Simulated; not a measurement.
# A two-dimensional sheet of ZrSeS: a line through a two-coordinate scan

How does the energy of a two-dimensional sheet of ZrSeS (3 atoms in the cell) vary with thickness: height of S3 above Se1, all heights scaled alike, at lattice constant a of the sheet (both vectors scaled alike) = 3.602 Å?

Program: an electronic-structure code. Level of theory: DFT PBE+D3(BJ), scalar-relativistic, plane waves, PAW. These are calculated values, not measurements.

18 further runs of the same task are left out: 18 set aside as unsound or not needed.

### Step 1. The starting structure

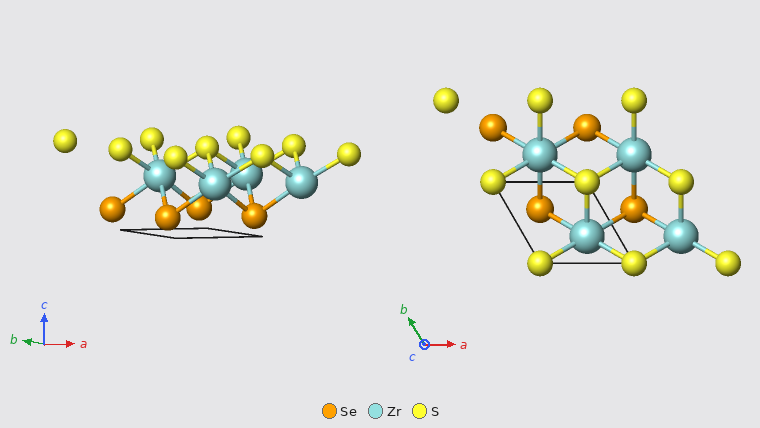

Start, viewed from the side (left, normal up) and from above (right); selenium orange, zirconium light teal, sulfur yellow; 2×2 surface cells, with atoms on the cell's edges repeated; the outline under the slab is one cell, and the vacuum is left out.

Coordinates:

```
CELL_PARAMETERS angstrom
3.60200 0.00000 0.00000
-1.80100 3.11942 0.00000
0.00000 0.00000 32.10592
ATOMIC_POSITIONS crystal
Se 0.33333 0.66667 0.45741
Zr 0.66667 0.33333 0.50342
S 0.00000 0.00000 0.54251
```

This is the geometry of the first run shown, built on a cell relaxed beforehand with the same method.

### Step 2. Plan of the line

Atoms count from 1 in the order of the input.

The lattice constant and the thickness of a sheet are varied, nothing relaxed.

- lattice constant a of the sheet (both vectors scaled alike): 7 values from 3.405 to 3.997 Å
- thickness: height of S3 above Se1, all heights scaled alike: 7 values from 2.732 to 3.366 Å

Nothing else is relaxed. Points are written as (first, second).

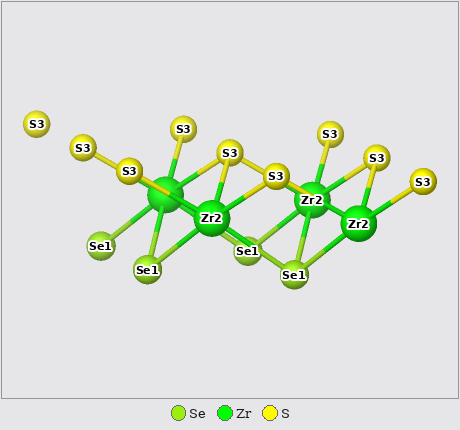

The geometry at (3.602 Å, 2.732 Å).

### Step 3. The run at (3.602 Å, 2.732 Å)

The sheet is isolated along c: the input cuts the Coulomb interaction between periodic copies.

File input.yaml:

```yaml
crystal:
  lattice:
    - [3.602, 0.0, 0.0]
    - [-1.801, 3.1194235044, 0.0]
    - [0.0, 0.0, 32.1059203478]
  atoms:
    - { symbol: Se, position: [0.3333333333, 0.6666666667, 0.4574122332] }
    - { symbol: Zr, position: [0.6666666667, 0.3333333333, 0.503415615] }
    - { symbol: S, position: [0.0, 0.0, 0.5425055733] }
  periodic: [true, true, false]
basis:
  ecutwfc: 420
kpoints:
  mp_grid: { grid: [12, 12, 1] }
hamiltonian:
  xc: pbe
  dispersion: d3bj
scf:
  occupations: { method: gaussian, width: 0.02 }
output:
  forces: true
  stress: true
  eigenvalues: true
```

Started as:

```sh
dft run input.yaml --threads 1 --pin off --max-ram 3072MiB --backend cpu --events-out ev --progress --plain --runs-dir out
```

Log, cut to the lines that bear on the results:

```text
Warning: RAYON_NUM_THREADS=1 ignored (pool sized by the plan → 1); use --threads N
[...]
Pseudopotentials: kind: paw
Pseudopotential: Se, paw, valence charge 16, recommended cutoff 420 eV (normal), Se.paw
Pseudopotential: Zr, paw, valence charge 12, recommended cutoff 420 eV (normal), Zr.paw
Pseudopotential: S, paw, valence charge 6, recommended cutoff 420 eV (normal), S.paw
Functional definition: PBE
[...]
Crystal: 3 atoms, lattice volume = 360.747 Å³
Basis set: ecut = 420 eV, 6959 PW (Γ), exchange–correlation on 50×50×432 points (8 copies of the dense FFT grid, shifted against one another)
Bands: 21, of which v1, the nominal top of the filled ones, is band 17 counted from 1 (16 counted from 0)
Symmetry: 6 space group operations
Space group: P3m1 (ITA 156), of the structure as read, at distance tolerance 7.1e-5 Å
k-points: 19 of 144 (time reversal used)
[...]
SCF iter   1: F=—  HF=-10559.565174 eV  |F-HF|=—  |Δ(HF+E_count)|=         —  Δρ=1.06e-3  dr2=7.39e-3  ethr=1.77e-3  ⟨swp⟩=13.6  Hψ=3145  notcnv=0
[...]
SCF iter   7: F=-10559.564010 eV  HF=-10559.564010 eV  |F-HF|=3.75e-9  |Δ(HF+E_count)|=   1.27e-6  Δρ=2.93e-6  dr2=4.29e-8  ethr=2.94e-10  ⟨swp⟩=9.6  Hψ=2776  notcnv=0
[...]
SCF converged after 7 iterations
Free energy (F): -10559.564010 eV
[...]
E sigma→0 (E₀):  -10559.564010 eV
Fermi energy:    -5.232668 eV
[...]
--- Forces (eV/Å), atoms counted from 1 ---
  atom   1  Se     0.00000000     0.00000000    -2.76942927
  atom   2  Zr    -0.00000000    -0.00000000     0.28500944
  atom   3  S     -0.00000000    -0.00000000     2.48444499
[...]
--- 2D stress c σ (N/m, compression-positive) ---
        9.730626       0.000000       0.000000
        0.000000       9.730626       0.000000
        0.000000       0.000000       0.000000
  P = ½ c Tr σ = 9.7306 N/m
--- Band table (eV; the first three rows and the last of 19) ---
  k-point 0: bands = ["-54.4806", "-52.3317", "-52.3317", "-52.3183", "-52.3183", "-52.3106", "-32.6882", "-32.4905", "-32.4905", "-19.1759", "-17.6297", "-10.2337", "-9.2725", "-9.2725", "-6.9122", "-5.6917", "-5.6917", "-4.4776", "-4.4776", "-3.1097", "-0.6447"]
[...]
```

Wall time 15 s (1 thread of Arm Neoverse V1, shared host); peak memory 0.52 GiB.

From the log: gap on the mesh 0.92 eV; ionisation potential 5.63 eV (top face), 5.75 eV (bottom face); electron affinity 4.71 eV (top face), 4.83 eV (bottom face).

### Step 4. Point (3.602 Å, 2.837 Å)

File input.yaml:

```yaml
crystal:
  lattice:
    - [3.602, 0.0, 0.0]
    - [-1.801, 3.1194235044, 0.0]
    - [0.0, 0.0, 32.1059203478]
  atoms:
    - { symbol: Se, position: [0.3333333333, 0.6666666667, 0.4557770207] }
    - { symbol: Zr, position: [0.6666666667, 0.3333333333, 0.5035484681] }
    - { symbol: S, position: [0.0, 0.0, 0.5441407857] }
  periodic: [true, true, false]
basis:
  ecutwfc: 420
kpoints:
  mp_grid: { grid: [12, 12, 1] }
hamiltonian:
  xc: pbe
  dispersion: d3bj
scf:
  occupations: { method: gaussian, width: 0.02 }
output:
  forces: true
  stress: true
  eigenvalues: true
```

Started as:

```sh
dft run input.yaml --threads 1 --pin off --max-ram 3072MiB --backend cpu --events-out ev --progress --plain --runs-dir out
```

Log, cut to the lines that bear on the results:

```text
Warning: RAYON_NUM_THREADS=1 ignored (pool sized by the plan → 1); use --threads N
[...]
[... 5 set-up lines as earlier in the session ...]
[...]
Crystal: 3 atoms, lattice volume = 360.747 Å³
Basis set: ecut = 420 eV, 6959 PW (Γ), exchange–correlation on 50×50×432 points (8 copies of the dense FFT grid, shifted against one another)
Bands: 21, of which v1, the nominal top of the filled ones, is band 17 counted from 1 (16 counted from 0)
[... 2 set-up lines as earlier in the session ...]
k-points: 19 of 144 (time reversal used)
[...]
SCF iter   1: F=—  HF=-10559.803798 eV  |F-HF|=—  |Δ(HF+E_count)|=         —  Δρ=1.00e-3  dr2=1.31e-2  ethr=1.77e-3  ⟨swp⟩=13.5  Hψ=3168  notcnv=0
[...]
SCF iter   7: F=-10559.802333 eV  HF=-10559.802333 eV  |F-HF|=5.85e-8  |Δ(HF+E_count)|=   7.30e-7  Δρ=2.38e-6  dr2=1.98e-8  ethr=2.94e-10  ⟨swp⟩=12.2  Hψ=2470  notcnv=0
[...]
SCF converged after 7 iterations
Free energy (F): -10559.802333 eV
[...]
E sigma→0 (E₀):  -10559.802333 eV
Fermi energy:    -5.290219 eV
[...]
--- Forces (eV/Å), atoms counted from 1 ---
  atom   1  Se     0.00000000     0.00000000    -1.97586121
  atom   2  Zr    -0.00000000    -0.00000000     0.15183216
  atom   3  S     -0.00000000    -0.00000000     1.82401473
[...]
--- 2D stress c σ (N/m, compression-positive) ---
        7.529153       0.000000       0.000000
        0.000000       7.529153       0.000000
        0.000000       0.000000       0.000000
  P = ½ c Tr σ = 7.5292 N/m
--- Band table (eV; the first three rows and the last of 19) ---
[... band rows left out ...]
[...]
```

Wall time 14 s (1 thread of Arm Neoverse V1, shared host); peak memory 0.52 GiB.

This gives gap on the mesh 0.74 eV; ionisation potential 5.61 eV (top face), 5.71 eV (bottom face); electron affinity 4.87 eV (top face), 4.97 eV (bottom face).

### Step 5. Point (3.602 Å, 2.943 Å)

File input.yaml:

```yaml
crystal:
  lattice:
    - [3.602, 0.0, 0.0]
    - [-1.801, 3.1194235044, 0.0]
    - [0.0, 0.0, 32.1059203478]
  atoms:
    - { symbol: Se, position: [0.3333333333, 0.6666666667, 0.4541262348] }
    - { symbol: Zr, position: [0.6666666667, 0.3333333333, 0.5036825865] }
    - { symbol: S, position: [0.0, 0.0, 0.5457915716] }
  periodic: [true, true, false]
basis:
  ecutwfc: 420
kpoints:
  mp_grid: { grid: [12, 12, 1] }
hamiltonian:
  xc: pbe
  dispersion: d3bj
scf:
  occupations: { method: gaussian, width: 0.02 }
output:
  forces: true
  stress: true
  eigenvalues: true
```

Started as:

```sh
dft run input.yaml --threads 1 --pin off --max-ram 3072MiB --backend cpu --events-out ev --progress --plain --runs-dir out
```

Log, cut to the lines that bear on the results:

```text
[...]
SCF converged after 7 iterations
Free energy (F): -10559.966629 eV
[...]
E sigma→0 (E₀):  -10559.966629 eV
Fermi energy:    -5.333994 eV
[...]
--- Forces (eV/Å), atoms counted from 1 ---
  atom   1  Se     0.00000000     0.00000000    -1.21558658
  atom   2  Zr    -0.00000000    -0.00000000     0.03488956
  atom   3  S     -0.00000000    -0.00000000     1.18073448
[...]
--- 2D stress c σ (N/m, compression-positive) ---
        5.571058       0.000000       0.000000
        0.000000       5.571058       0.000000
        0.000000       0.000000       0.000000
  P = ½ c Tr σ = 5.5711 N/m
--- Band table (eV; the first three rows and the last of 19) ---
  k-point 0: bands = ["-54.6572", "-52.3340", "-52.3340", "-52.3235", "-52.3235", "-52.3170", "-32.8047", "-32.6160", "-32.6160", "-18.9478", "-17.7144", "-10.1447", "-8.8195", "-8.8195", "-7.0261", "-5.6141", "-5.6141", "-4.4104", "-4.4104", "-3.5206", "-0.7129"]
[...]
```

Wall time 15 s (1 thread of Arm Neoverse V1, shared host); peak memory 0.52 GiB.

From the log: gap on the mesh 0.56 eV (a mesh can miss band crossings, so it may be none).

### Step 6. The run at (3.602 Å, 3.049 Å)

File input.yaml:

```yaml
crystal:
  lattice:
    - [3.602, 0.0, 0.0]
    - [-1.801, 3.1194235044, 0.0]
    - [0.0, 0.0, 32.1059203478]
  atoms:
    - { symbol: Se, position: [0.3333333333, 0.6666666667, 0.452475449] }
    - { symbol: Zr, position: [0.6666666667, 0.3333333333, 0.5038167049] }
    - { symbol: S, position: [0.0, 0.0, 0.5474423575] }
  periodic: [true, true, false]
basis:
  ecutwfc: 420
kpoints:
  mp_grid: { grid: [12, 12, 1] }
hamiltonian:
  xc: pbe
  dispersion: d3bj
scf:
  occupations: { method: gaussian, width: 0.02 }
output:
  forces: true
  stress: true
  eigenvalues: true
```

Started as:

```sh
dft run input.yaml --threads 1 --pin off --max-ram 3072MiB --backend cpu --events-out ev --progress --plain --runs-dir out
```

Log, cut to the lines that bear on the results:

```text
Warning: RAYON_NUM_THREADS=1 ignored (pool sized by the plan → 1); use --threads N
[...]
[... 5 set-up lines as earlier in the session ...]
[...]
Crystal: 3 atoms, lattice volume = 360.747 Å³
Basis set: ecut = 420 eV, 6959 PW (Γ), exchange–correlation on 50×50×432 points (8 copies of the dense FFT grid, shifted against one another)
Bands: 21, of which v1, the nominal top of the filled ones, is band 17 counted from 1 (16 counted from 0)
[... 2 set-up lines as earlier in the session ...]
k-points: 19 of 144 (time reversal used)
[...]
SCF iter   1: F=—  HF=-10560.061043 eV  |F-HF|=—  |Δ(HF+E_count)|=         —  Δρ=1.06e-3  dr2=3.52e-2  ethr=1.77e-3  ⟨swp⟩=14.5  Hψ=3105  notcnv=0
[...]
SCF iter   7: F=-10560.057917 eV  HF=-10560.057917 eV  |F-HF|=2.78e-7  |Δ(HF+E_count)|=   4.62e-7  Δρ=3.26e-6  dr2=3.53e-8  ethr=2.94e-10  ⟨swp⟩=12.7  Hψ=2444  notcnv=0
[...]
SCF converged after 7 iterations
Free energy (F): -10560.057917 eV
[...]
E sigma→0 (E₀):  -10560.057917 eV
Fermi energy:    -5.365314 eV
[...]
--- Forces (eV/Å), atoms counted from 1 ---
  atom   1  Se     0.00000000     0.00000000    -0.50020583
  atom   2  Zr    -0.00000000    -0.00000000    -0.06280026
  atom   3  S      0.00000000    -0.00000000     0.56297846
[...]
--- 2D stress c σ (N/m, compression-positive) ---
        3.861458       0.000000       0.000000
        0.000000       3.861458       0.000000
        0.000000       0.000000       0.000000
  P = ½ c Tr σ = 3.8615 N/m
--- Band table (eV; the first three rows and the last of 19) ---
[... band rows left out ...]
[...]
```

It took 14 s on 1 thread of Arm Neoverse V1, shared host; peak memory 0.52 GiB.

Read from this run: gap on the mesh 0.39 eV (a mesh can miss band crossings, so it may be none).

[end of part 1 of 2]
